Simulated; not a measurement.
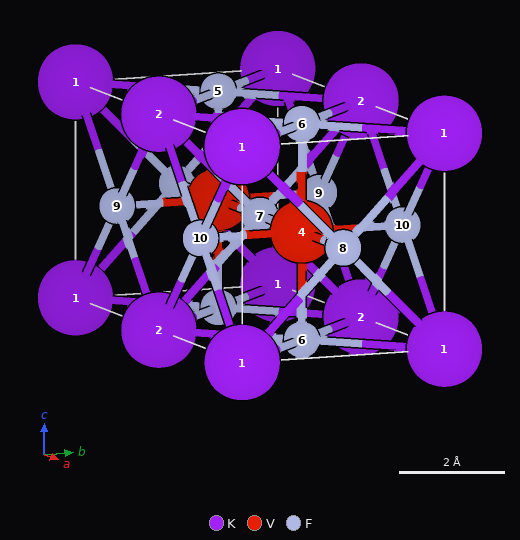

**Figure 1.** The structure as given in the input (ball-and-stick view of the cell of the calculation, seen slightly off an axis; atoms are numbered from 1 in the order of the input).

**Single-point calculation, with input and output: KVF3**

KVF3 (10 atoms in the cell), computed with DFT PBE+U+D3(BJ), scalar-relativistic, plane waves, PAW, Ueff = 3.25 eV on V d, spin-polarised.

The structure derives from an entry of the Crystallography Open Database. It belongs to a series of runs on one base structure; here: the host in the larger cell, on the changed cell's mesh. Figures and captions count atoms from 1; the log counts them from 0 in places.

## What the program printed
```
K: projections on atomic orbitals take those of the free atom [Ne] 3s2 3p6 4s1, of charge +0.00 (hamiltonian.pseudopotentials.projection_atoms); the dataset's partial waves leave at most 2.3e-7 of an orbital's norm unspanned inside its sphere
V: projections on atomic orbitals take those of the free atom [Ne] 3s2 3p6 3d3 4s2, of charge +0.00 (hamiltonian.pseudopotentials.projection_atoms); the dataset's partial waves leave at most 5.8e-7 of an orbital's norm unspanned inside its sphere
F: projections on atomic orbitals take those of the free atom [He] 2s2 2p5, of charge +0.00 (hamiltonian.pseudopotentials.projection_atoms); the dataset's partial waves leave at most 1.6e-8 of an orbital's norm unspanned inside its sphere
Engine: dft, x86_64-unknown-linux-gnu
Pseudopotentials: kind: paw
Pseudopotential: K, paw, valence charge 9, recommended cutoff 420 eV (normal), K.paw
Pseudopotential: V, paw, valence charge 13, recommended cutoff 420 eV (normal), V.paw
Pseudopotential: F, paw, valence charge 7, recommended cutoff 420 eV (normal), F.paw
Functional definition: PBE
  parameter kappa = 0.804
  parameter beta = 0.06672455060314922
  exchange = pbe_x(kappa = kappa, mu = beta*pi^2/3)
  correlation = pbe_c(beta = beta)
Crystal: 10 atoms, lattice volume = 146.407 Å³
Basis set: ecut = 420 eV, 2787 PW (Γ), exchange–correlation on 120×60×60 points (8 copies of the dense FFT grid, shifted against one another)
Bands: 56, of which v1, the nominal top of the filled ones, is band 43 counted from 1 (42 counted from 0)
Symmetry: 32 space group operations
Space group: Pm-3m (ITA 221), of the structure as read, at distance tolerance 5.3e-5 Å
Magnetic group: BNS 221.92 (UNI 1594), of the structure as read, at distance tolerance 5.3e-5 Å
k-points: 45 of 256
Non-local potential: K, projectors of the file, l = 0: 3, l = 1: 2, l = 2: 2
Non-local potential: V, projectors of the file, l = 0: 3, l = 1: 2, l = 2: 3, l = 3: 1
Non-local potential: F, projectors of the file, l = 0: 2, l = 1: 2, l = 2: 1
PAW form: soft (Blöchl's): semilocal exchange-correlation on the pseudo side does not see the compensation charge
PAW one-centre angular grid: K, 110 points (default); XC on 64 Gauss nodes
PAW one-centre angular grid: V, 590 points (default); XC on 64 Gauss nodes
PAW one-centre angular grid: F, 110 points (default); XC on 64 Gauss nodes
Initial density: superposition of atomic densities (chi_scale 0.1, normalization cell, long waves kept (reshape's long-wave potential 0.00 eV rms))
Starting moments: Σ|m| = 4.98 μB on 2 of 10 sites
Initial wavefunctions: pseudopotential atomic-orbital guess
Functional: x = pbe(κ = 0.804, μ = 0.2195149727645171), c = pbe(β = 0.06672455060314922)
SCF iter   1: F=—  HF=-13775.744675 eV  |F-HF|=—  |Δ(HF+E_count)|=         —  Δρ=1.87e-1 (↑1.87e-1 ↓1.18e-1)  dr2=1.33e2  dr2_m=2.74e0  M=6.395 μB ∫|m|=7.509 μB  β_m=1.00  ethr=3.10e-3  ⟨swp⟩=7.1  Hψ=19600  notcnv=0  defer=45
preconditioner: auto → Kerker (q_TF=auto, 2.497 Å⁻¹)  [metal: Δε(μ)=0.005 eV  Ē_g=11.886 eV  σ=0.100 eV  W_gap=0.03  n_scr=38 (ndim 8)  ℏωp=24.9 eV  f_vac=0.001  D(μ)=13.87/eV (n_scr^D=174)]
spin=Collinear: Kerker preconditioning applied to the charge; magnetization (m = ρ↑ − ρ↓) channel mixes plain (no charge-response kernel on spin).
SCF iter   2: F=—  HF=-13758.278100 eV  |F-HF|=—  |Δ(HF+E_count)|=    1.75e1  Δρ=3.85e-2 (↑3.85e-2 ↓3.04e-2)  dr2=5.09e0  dr2_m=4.83e-1  M=6.000 μB ∫|m|=6.414 μB  β_m=0.30  ethr=3.10e-3  ⟨swp⟩=4.0  Hψ=13409  notcnv=0  defer=446
preconditioner: auto → Resta (q_TF=auto, 2.497 Å⁻¹)  ε∞=4.0  [insulator: Δε(μ)=0.193 eV  Ē_g=14.400 eV  σ=0.100 eV  W_gap=0.83  n_scr=38 (ndim 8)  ℏωp=24.9 eV  f_vac=0.003  D(μ)=0.44/eV (n_scr^D=0)  ε∞_Penn≈4.0]
spin=Collinear: Resta preconditioning applied to the charge; magnetization (m = ρ↑ − ρ↓) channel mixes plain (no charge-response kernel on spin).
SCF iter   3: F=—  HF=-13758.913434 eV  |F-HF|=—  |Δ(HF+E_count)|=   6.35e-1  Δρ=2.93e-2 (↑2.93e-2 ↓2.07e-2)  dr2=2.23e0  dr2_m=3.36e-1  M=6.000 μB ∫|m|=6.286 μB  β_m=0.30  ethr=3.10e-3  ⟨swp⟩=2.5  Hψ=8592  notcnv=0  defer=513
SCF iter   4: F=—  HF=-13759.164648 eV  |F-HF|=—  |Δ(HF+E_count)|=   2.51e-1  Δρ=1.76e-2 (↑1.76e-2 ↓1.18e-2)  dr2=1.56e-1  dr2_m=2.35e-1  M=6.000 μB ∫|m|=6.188 μB  β_m=0.30  ethr=2.59e-3  ⟨swp⟩=3.8  Hψ=10036  notcnv=0  defer=524
SCF iter   5: F=—  HF=-13759.680534 eV  |F-HF|=—  |Δ(HF+E_count)|=   5.16e-1  Δρ=1.16e-2 (↑1.16e-2 ↓8.47e-3)  dr2=4.37e-2  dr2_m=1.25e-1  M=6.000 μB ∫|m|=6.164 μB  β_m=0.30  ethr=1.81e-4  ⟨swp⟩=2.4  Hψ=7839  notcnv=0  defer=519
SCF iter   6: F=—  HF=-13759.942228 eV  |F-HF|=—  |Δ(HF+E_count)|=   2.62e-1  Δρ=7.26e-3 (↑6.73e-3 ↓7.26e-3)  dr2=3.97e-3  dr2_m=6.44e-2  M=6.000 μB ∫|m|=6.144 μB  β_m=0.30  ethr=5.08e-5  ⟨swp⟩=2.6  Hψ=8538  notcnv=0  defer=522
SCF iter   7: F=—  HF=-13760.073243 eV  |F-HF|=—  |Δ(HF+E_count)|=   1.31e-1  Δρ=5.37e-3 (↑5.37e-3 ↓5.05e-3)  dr2=8.63e-4  dr2_m=3.63e-2  M=6.000 μB ∫|m|=6.130 μB  β_m=0.30  ethr=4.61e-6  ⟨swp⟩=2.4  Hψ=9762  notcnv=0  defer=512
SCF iter   8: F=—  HF=-13760.139581 eV  |F-HF|=—  |Δ(HF+E_count)|=   6.63e-2  Δρ=4.00e-3 (↑4.00e-3 ↓3.75e-3)  dr2=3.62e-4  dr2_m=2.01e-2  M=6.000 μB ∫|m|=6.120 μB  β_m=0.30  ethr=1.00e-6  ⟨swp⟩=2.1  Hψ=8459  notcnv=0  defer=510
Mixer restart at iter 8: flushing history
spin-set hold released at iteration 8 (site moments contracting): the magnetisation degrees of freedom join the quasi-Newton model from the next iteration; the mixer history was flushed
SCF iter   9: F=—  HF=-13760.173528 eV  |F-HF|=—  |Δ(HF+E_count)|=   3.39e-2  Δρ=3.00e-3 (↑3.00e-3 ↓2.78e-3)  dr2=2.84e-4  dr2_m=1.12e-2  M=6.000 μB ∫|m|=6.114 μB  β_m=0.65  ethr=4.20e-7  ⟨swp⟩=2.0  Hψ=8400  notcnv=0  defer=510
SCF iter  10: F=—  HF=-13760.209516 eV  |F-HF|=—  |Δ(HF+E_count)|=   3.60e-2  Δρ=2.10e-4 (↑2.10e-4 ↓1.97e-4)  dr2=5.01e-5  dr2_m=4.64e-5  M=6.000 μB ∫|m|=6.096 μB  β_m=0.82  ethr=3.30e-7  ⟨swp⟩=2.8  Hψ=9992  notcnv=0  defer=506
SCF iter  11: F=—  HF=-13760.209544 eV  |F-HF|=—  |Δ(HF+E_count)|=   2.78e-5  Δρ=6.07e-5 (↑5.93e-5 ↓6.07e-5)  dr2=5.64e-6  dr2_m=4.10e-6  M=6.000 μB ∫|m|=6.095 μB  β_m=0.91  ethr=5.83e-8  ⟨swp⟩=2.4  Hψ=7793  notcnv=0  defer=491
SCF iter  12: F=—  HF=-13760.209546 eV  |F-HF|=—  |Δ(HF+E_count)|=   1.50e-6  Δρ=1.13e-5 (↑1.13e-5 ↓8.60e-6)  dr2=4.33e-7  dr2_m=5.34e-8  M=6.000 μB ∫|m|=6.095 μB  β_m=0.96  ethr=6.56e-9  ⟨swp⟩=2.0  Hψ=7375  notcnv=0  defer=491
SCF iter  13: F=—  HF=-13760.209546 eV  |F-HF|=—  |Δ(HF+E_count)|=   3.53e-8  Δρ=1.02e-5 (↑1.02e-5 ↓7.46e-6)  dr2=2.72e-7  dr2_m=9.41e-9  M=6.000 μB ∫|m|=6.095 μB  β_m=0.76  ethr=1.16e-10  ⟨swp⟩=12.6  Hψ=23974  notcnv=0
SCF iter  14: F=-13760.209546 eV  HF=-13760.209546 eV  |F-HF|=4.42e-10  |Δ(HF+E_count)|=   7.60e-8  Δρ=1.61e-6 (↑1.61e-6 ↓1.37e-6)  dr2=1.56e-8  dr2_m=6.51e-10  M=6.000 μB ∫|m|=6.095 μB  ethr=1.16e-10  ⟨swp⟩=2.5  Hψ=17999  notcnv=0
SCF 1 converged in 14 iterations: F = -13760.209546 eV  dr2 = 1.56e-8
  greatest PAW one-centre occupation: 1.001 electrons in one spin orbital (limit 2), on the V atom at site 3 (counted from 0), in its partial waves of l = 1
```

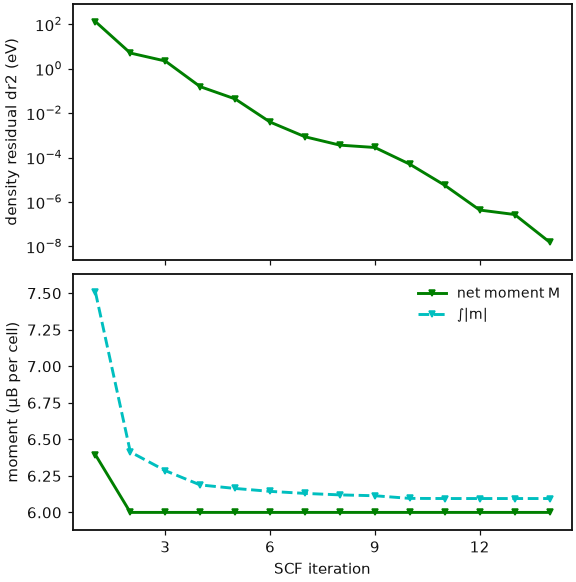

**Figure 2.** Convergence of the self-consistent field: density residual dr2 and magnetic moment against the SCF iteration. The residual falls at every step. The net moment goes from 6.4 to 6.0 μB per cell.

```
WARN: an SCF from antiferromagnetic starting moments (0.00, 0.00, -2.76, 2.76, 0.00, 0.00, 0.00, 0.00, 0.00, 0.00 Bohr magnetons, atom by atom) was not made, by what the run has read of turns of its moments that order reads lower: the deck asks for what bars it, or types moments that do (magnetization.spin_polarized, in the input reference, names some of the keys), or the run goes by scf.lower_state_search: light, the default, which as a rule tries one only behind a close that has lost an order of both signs, or on which an open d or half-filled 4f shell of a PAW file has lost a moment that was set nearer to Hund's than to what is left; or, under a Hubbard U, one that names an f shell that the input leaves bare beside given moments, or a larger moment for a shell of low spin that is given one. standard, with a start from the atoms, tries one behind each close (in a relaxation, ahead of its steps or at their end). To set out from that order, type those moments (crystal.atoms[].spin; where shells were raised to Hund's moment, beside crystal.symmetry.detect: false) under scf.lower_state_search: light. The bands of the close that named these starting moments, or of the one ahead of a search that led to it (under cold or Methfessel-Paxton smearing those of the Gaussian ahead of it) read a cost of -21.36 meV for the turn to them, carried on from a small turn (-21.36 by the pairs of d shells alone)
SCF converged after 14 iterations
Magnetization: 6.0000 μB (46.0000 up, 40.0000 down)
Absolute magnetization: 6.0978 μB (∫|ρ↑−ρ↓|, with the PAW one-centre terms)
Spin contamination: 0.0069 ħ² per cell (⟨S²⟩ above its minimum at these occupations)
Per-site moments (μB) at R_I (Å): [(0.0032852760340652534, 1.2201665797955428), (0.0032852760340652534, 1.2201665797955428), (2.264684671021959, 0.862788062750625), (2.2646846710219584, 0.8627880627506248), (0.02186312168419271, 0.862788062750625), (0.02186312168419271, 0.862788062750625), (0.021863113400092712, 0.8627880627506248), (0.021863113400092834, 0.862788062750625), (0.021863121684193017, 0.862788062750625), (0.021863121684193017, 0.862788062750625)]
Free energy (F): -13760.209546 eV
Harris-Foulkes:  -13760.209546 eV  (|F-HF|=4.42e-10)
Internal energy: -13760.209546 eV  (E = F + TS)
E sigma→0 (E₀):  -13760.209546 eV
Fermi energy:    8.170124 eV
--- Per-component energies (eV) ---
  E_band       = -856.556499
  E_kinetic    = 2418.643459
  E_local      = -7492.415248  (includes V_loc(G=0)·N_el)
  E_nonlocal   = 390.853414
  E_hartree    = 2984.461448
  E_xc         = -1007.903154
  E_vxc        = -1270.875245  (∫ρ·V_xc dr)
  E_hubbard    = 1.504001  (on-site DFT+U / exact-exchange correction)
  E_vhub       = -8.334944  (the Hubbard potential's part of the band-sum identity)
  E_paw        = -5002.632323  (= ΣΔE_a)
  E_vpaw       = -863.370046  (= ΣTr[D̂ρ^β])
  E_aug_tail   = 0.012548  (compensation charges beyond the density's cutoff)
  E_ewald      = -6051.098470
  E_disp       = -1.635221  (pairwise vdW)
  E_smearing   = -0.000000  (= −TS)
  E_closure    = 0.000000  (closes the sum)
  Σ components = -13760.209546   (vs F -13760.209546, Δ=0.00e0)
--- Forces (eV/Å), atoms counted from 1 ---
  atom   1  K     -0.00000000    -0.00000000     0.00000000
  atom   2  K     -0.00000000     0.00000000     0.00000000
  atom   3  V      0.00000000     0.00000000     0.00000000
  atom   4  V      0.00000000     0.00000000     0.00000000
  atom   5  F      0.00000000     0.00000000     0.00000000
  atom   6  F      0.00000000     0.00000000     0.00000000
  atom   7  F     -0.00000000    -0.00000000    -0.00000000
  atom   8  F     -0.00000000    -0.00000000    -0.00000000
  atom   9  F      0.00000000     0.00000000     0.00000000
  atom  10  F      0.00000000     0.00000000     0.00000000
  max |Σ_I F_I| component: 1.03e-25 eV/Å
--- Stress (GPa, compression-positive) ---
        0.040493      -0.000000      -0.000000
        0.000000       0.040483       0.000000
       -0.000000       0.000000       0.040483
  P = ⅓ Tr σ = 0.0405 GPa (0.405 kbar)
--- Band table (eV; the first three rows and the last of 90) ---
  k-point 0 ↑: bands = ["-56.9629", "-56.9624", "-30.9077", "-30.8839", "-30.8839", "-30.8839", "-30.8834", "-30.8834", "-23.1515", "-23.1390", "-17.0500", "-16.9330", "-16.6384", "-16.6262", "-16.6262", "-16.6229", "-6.6394", "-6.6254", "-6.6254", "-6.6254", "-6.6029", "-6.6029", "0.3825", "0.8640", "0.8640", "0.8640", "1.0007", "1.0007", "1.5197", "1.5771", "1.5771", "2.0050", "2.1811", "2.1812", "2.1812", "2.2400", "2.2400", "2.3662", "2.3662", "2.3662", "5.6330", "5.6330", "5.6330", "5.6762", "6.4528", "6.4528", "9.3665", "10.3631", "10.3631", "10.3934", "10.8664", "12.0582", "12.7470", "12.7470", "13.0395", "13.5273"]
  k-point 1 ↑: bands = ["-56.9629", "-56.9624", "-30.9077", "-30.8874", "-30.8869", "-30.8839", "-30.8839", "-30.8834", "-23.1497", "-23.1384", "-17.0330", "-16.9117", "-16.6395", "-16.6276", "-16.6257", "-16.6236", "-6.6458", "-6.6275", "-6.6221", "-6.6221", "-6.6150", "-6.5985", "0.3347", "0.7975", "0.8754", "0.8754", "0.9691", "1.0206", "1.1434", "1.5598", "1.7661", "2.1065", "2.1065", "2.1381", "2.1538", "2.1690", "2.1809", "2.2139", "2.3284", "2.3285", "5.6393", "5.7646", "5.7646", "5.8018", "6.4538", "6.5196", "9.6067", "10.3681", "10.4842", "10.5320", "11.0296", "12.2258", "12.8536", "12.8732", "13.0502", "13.6483"]
  k-point 2 ↑: bands = ["-56.9627", "-56.9623", "-30.9074", "-30.8958", "-30.8952", "-30.8837", "-30.8837", "-30.8832", "-23.1453", "-23.1369", "-16.9918", "-16.8583", "-16.6422", "-16.6313", "-16.6275", "-16.6245", "-6.6613", "-6.6436", "-6.6325", "-6.6142", "-6.6142", "-6.5879", "0.1930", "0.6322", "0.7550", "0.9021", "0.9115", "0.9115", "1.0830", "1.5181", "1.8503", "1.8904", "1.8975", "1.8975", "1.8979", "2.0406", "2.0911", "2.2812", "2.2812", "2.4526", "5.6545", "6.0628", "6.0628", "6.0867", "6.4562", "6.6893", "10.1586", "10.3793", "10.5703", "10.9910", "11.5362", "12.7006", "13.0930", "13.1209", "13.1467", "13.9714"]
  k-point 44 ↓: bands = ["-54.2978", "-54.2978", "-28.2915", "-28.2915", "-28.2915", "-28.2915", "-28.2724", "-28.2724", "-23.1226", "-23.1226", "-16.6523", "-16.6523", "-16.5804", "-16.5804", "-16.5804", "-16.5804", "-6.7067", "-6.7067", "-6.7067", "-6.7067", "-6.6529", "-6.6529", "-0.0088", "-0.0088", "0.9542", "0.9542", "1.1020", "1.1020", "1.1159", "1.1159", "1.4404", "1.4404", "1.4404", "1.4404", "2.5062", "2.5062", "2.5062", "2.5062", "2.7450", "2.7450", "12.4166", "12.4166", "12.4166", "12.4166", "12.5942", "12.5942", "12.6869", "12.6869", "13.5228", "13.5228", "13.5429", "13.5429", "13.7720", "13.7720", "13.7720", "13.7720"]
Occupation matrices written to [file]
--- Löwdin populations: 10 sites ---
  site symbol       q [e]    m [muB]
     0      K      8.1671     0.0035
     1      K      8.1671     0.0035
     2      V     11.7833     2.9342
     3      V     11.7833     2.9342
     4      F      7.6377     0.0160
     5      F      7.6377     0.0160
     6      F      7.6377     0.0160
     7      F      7.6377     0.0160
     8      F      7.6377     0.0160
     9      F      7.6377     0.0160
  spilling = 0.003172 (of n_electrons = 86.000000)
```

## File populations.tsv
```
# site	symbol	l	j	q_up	q_dn
# orbitals = lowdin
# n_electrons = 86.000000
# spilling = 0.003172
# projection_atom_K: [Ne] 3s2 3p6 4s1
# projection_atom_V: [Ne] 3s2 3p6 3d3 4s2
# projection_atom_F: [He] 2s2 2p5
0	K	0_3S	-	0.993903	0.993544
0	K	0_4S	-	0.099323	0.096996
0	K	1_3P	-	2.992090	2.991257
1	K	0_3S	-	0.993903	0.993544
1	K	0_4S	-	0.099323	0.096996
1	K	1_3P	-	2.992090	2.991257
2	V	0_3S	-	0.996017	0.996112
2	V	0_4S	-	0.158770	0.144041
2	V	1_3P	-	2.997338	2.997302
2	V	2_3D	-	3.206585	0.287086
3	V	0_3S	-	0.996017	0.996112
3	V	0_4S	-	0.158770	0.144041
3	V	1_3P	-	2.997338	2.997302
3	V	2_3D	-	3.206585	0.287086
4	F	0_2S	-	0.951205	0.951916
4	F	1_2P	-	2.875653	2.858967
5	F	0_2S	-	0.951205	0.951916
5	F	1_2P	-	2.875653	2.858967
6	F	0_2S	-	0.951205	0.951916
6	F	1_2P	-	2.875652	2.858967
7	F	0_2S	-	0.951205	0.951916
7	F	1_2P	-	2.875652	2.858967
8	F	0_2S	-	0.951205	0.951916
8	F	1_2P	-	2.875653	2.858967
9	F	0_2S	-	0.951205	0.951916
9	F	1_2P	-	2.875653	2.858967
```

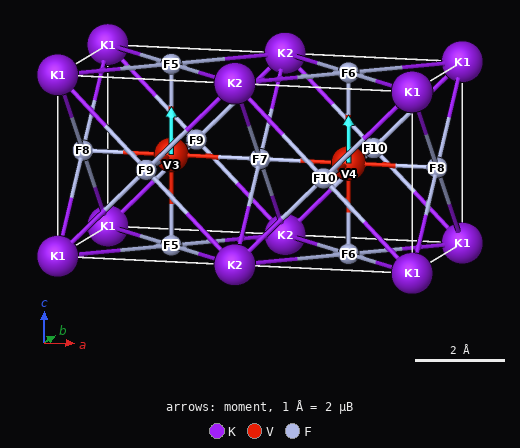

**Figure 3.** Magnetic moments of the sites as teal arrows (ball-and-stick view of the cell of the calculation, seen slightly off an axis; atoms are numbered from 1 in the order of the input); small moments hardly show. The run is collinear, so the axis drawn is arbitrary. Site moments: V3, V4 (2.26 μB). They are counted near the atoms and needn't add up to the moment of the cell.

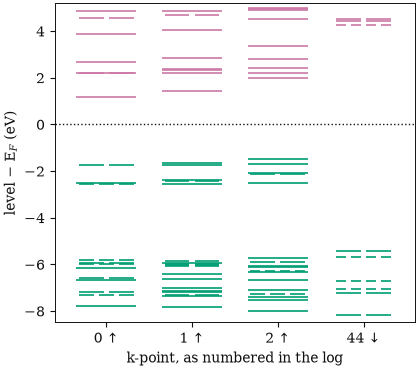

**Figure 4.** Kohn–Sham levels near the Fermi level (dotted) at the few k-points that the log prints; levels within 0.02 eV of each other stand side by side. Among these points the highest filled and lowest empty levels are 2.68 eV apart; the gap on the full mesh, 2.40 eV, has an edge at a point that isn't printed.

This output came from the following input.

## Input file
```yaml
crystal:
  lattice:
    - [8.3664296994, 0.0, 0.0]
    - [0.0, 4.1832148497, 0.0]
    - [0.0, 0.0, 4.1832148497]
  atoms:
    - { symbol: K, position: [0.0, 0.0, 0.0] }
    - { symbol: K, position: [0.5, 0.0, 0.0] }
    - { symbol: V, position: [0.25, 0.5, 0.5], spin: 2.49 }
    - { symbol: V, position: [0.75, 0.5, 0.5], spin: 2.49 }
    - { symbol: F, position: [0.25, 0.5, 0.0] }
    - { symbol: F, position: [0.75, 0.5, 0.0] }
    - { symbol: F, position: [0.5, 0.5, 0.5] }
    - { symbol: F, position: [0.0, 0.5, 0.5] }
    - { symbol: F, position: [0.25, 0.0, 0.5] }
    - { symbol: F, position: [0.75, 0.0, 0.5] }
basis:
  ecutwfc: 420
kpoints:
  mp_grid: { grid: [4, 8, 8] }
hamiltonian:
  xc: pbe
  dispersion: d3bj
  hubbard: { sites: [{ species: V, l: d, u_eff: 3.25 }] }
scf:
  occupations: { method: gaussian, width: 0.1 }
output:
  forces: true
  stress: true
  eigenvalues: true
  populations: true
magnetization:
  spin_polarized: true
```

Launch command:
```bash
dft run input.yaml --threads 2 --pin off --max-ram 5120MiB --backend cpu --events-out ev --progress --plain --runs-dir out
```

## Results in brief

| quantity | value |
| --- | --- |
| outcome | converged |
| space group (tolerance 0.01 Å) | Pm-3m (221) |
| electrons treated | 86 |
| free energy | −13760.2095 eV |
| Fermi energy | 8.170 eV |
| gap on the k-point mesh | 2.40 eV |
| net moment of the cell | 6.00 μB |
| integrated absolute moment | 6.10 μB |
| pressure | 0.04 GPa |
| largest force (length of the vector) | under 0.001 eV/Å |
| hardware | 2 threads of Intel Xeon @ 2.90GHz (Ice Lake), 16 GiB of memory available, shared host |
| wall time | 30 s (CPU time 57 s) |
| peak memory | 1 GiB |

The electronic state found may not be the lowest one. The program warns: another magnetic order may lie lower.
